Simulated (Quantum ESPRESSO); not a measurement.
## Energy of Tc along an even scaling of the cell

System: Tc (P6₃/mmc, 2 atoms in the cell).
Method: Kohn-Sham DFT of a periodic cell, r2SCAN, SG15 PBE 1.2, no spin polarisation (Quantum ESPRESSO 7.5).

The 7 runs differ only in the geometry, by an even scaling of the cell at fixed fractional positions. The structure derives from an entry of the Crystallography Open Database.

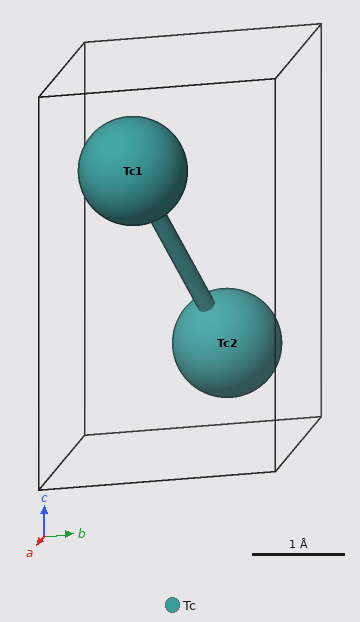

Figure 1. The structure of run 4 (ball-and-stick view of the cell of the calculation, seen slightly off an axis; atoms are numbered from 1 in the order of the input). An atom can appear more than once, as a periodic image.

**Input of run 4**
```
&CONTROL
  calculation = 'scf'
  prefix = 'pwscf'
  outdir = './tmp'
  pseudo_dir = './pseudo'
  tstress = .true.
  disk_io = 'nowf'
/
&SYSTEM
  ibrav = 0
  nat = 2
  ntyp = 1
  ecutwfc = 70
  nbnd = 22
  input_dft = 'r2scan'
  occupations = 'smearing'
  smearing = 'fd'
  degauss = 0.00367493
  nosym = .true.
  nr1 = 36
  nr2 = 36
  nr3 = 48
/
&ELECTRONS
  conv_thr = 1d-08
  electron_maxstep = 120
  mixing_beta = 0.5
/
ATOMIC_SPECIES
Tc    97.9072 Tc_ONCV_PBE-1.2.upf
CELL_PARAMETERS angstrom
   2.7400000000    0.0000000000    0.0000000000
  -1.3700000000    2.3729096064    0.0000000000
   0.0000000000    0.0000000000    4.3980000000
ATOMIC_POSITIONS crystal
Tc     0.6666666667    0.3333333333    0.7500000000
Tc     0.3333333333    0.6666666667    0.2500000000
K_POINTS automatic
8 8 4 0 0 0
```

Command:
```bash
OMP_NUM_THREADS=1 mpirun -n 2 pw.x -nk 2 -in pw.in > pw.out
```

Run 6 differs from it as follows:
```diff
-   2.7400000000    0.0000000000    0.0000000000
-  -1.3700000000    2.3729096064    0.0000000000
-   0.0000000000    0.0000000000    4.3980000000
+   2.7760567665    0.0000000000    0.0000000000
+  -1.3880283832    2.4041356821    0.0000000000
+   0.0000000000    0.0000000000    4.4558750580
```

**Results, with one run withheld**

| run | volume per atom (Å³) | free energy per atom, from the lowest run given (meV) | pressure (GPa) |
| --- | --- | --- | --- |
| 1 | 13.440 | 33.84 | 17.29 |
| 2 | 13.726 | 10.16 | 9.32 |
| 3 | 14.011 | 0.00 | 2.16 |
| 4 | 14.297 | 1.96 | −4.29 |
| 5 | 14.583 | 14.80 | −10.04 |
| 6 | 14.869 | ? | ? |
| 7 | 15.155 | 68.67 | −19.82 |

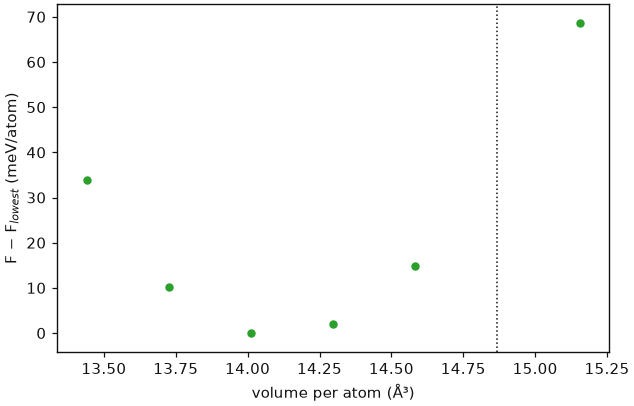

Figure 2. Free energy per atom of the runs given; the dotted line marks run 6.

Estimate the energy of run 6 from the others.

A cubic polynomial in V^(−2/3) (the Birch–Murnaghan form), fitted to the 6 runs given, misses them by at most 0.01 meV per atom. With x = V^(−2/3) − 0.17066 Å⁻², it reads F = −0.17222 − 1397.5 x + 1.0883e+06 x² + 1.3682e+06 x³ (meV per atom). At run 6 it gives 37.37 meV per atom, and the run itself gives 37.37. The slope of the fit gives a pressure −dF/dV of −15.18 GPa there, and the run prints −15.21 GPa. The fit has its minimum at 14.105 Å³ per atom, where V d²F/dV² gives 323 GPa. Cell shape and fractional positions are held, so this is the stiffness under even scaling; the relaxed bulk modulus wasn't computed.

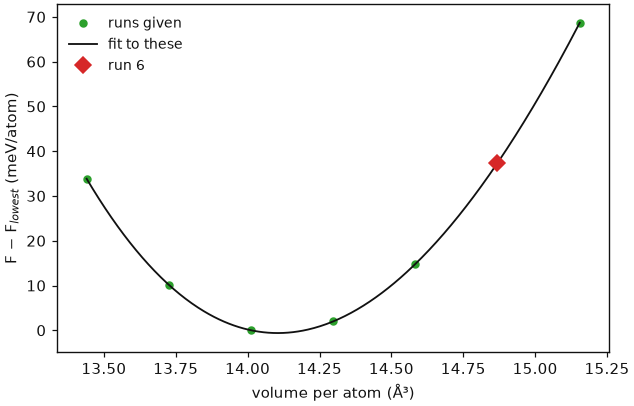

Figure 3. The fit and the withheld run.

**Some lines of the output (run 6)**
```
[...]
     total energy              =    -322.37914773 Ry
     total energy              =    -322.45992554 Ry
     total energy              =    -322.46333046 Ry
     total energy              =    -322.46326596 Ry
     total energy              =    -322.46361038 Ry
     total energy              =    -322.46362674 Ry
     total energy              =    -322.46363646 Ry
     total energy              =    -322.46363683 Ry
     total energy              =    -322.46363686 Ry
     the Fermi energy is    21.6505 ev
!    total energy              =    -322.46363686 Ry
     The total energy is F=E-TS. E is the sum of the following terms:
     Computing stress (Cartesian axis) and pressure
          total   stress  (Ry/bohr**3)                   (kbar)     P=     -152.11
```

Notes: Further notes kept with the run: potentials made for another functional. Points of doubt noted for this run: coarse mesh; potentials made for another functional.

Time and hardware: 7 timed runs behind this (r2SCAN single point; inputs of 2 atoms) took 2.8 to 3.4 min of wall time each (median 3.1 min), on 2 MPI ranks of Arm Neoverse V1. The hosts were shared with other jobs, which can slow a run.
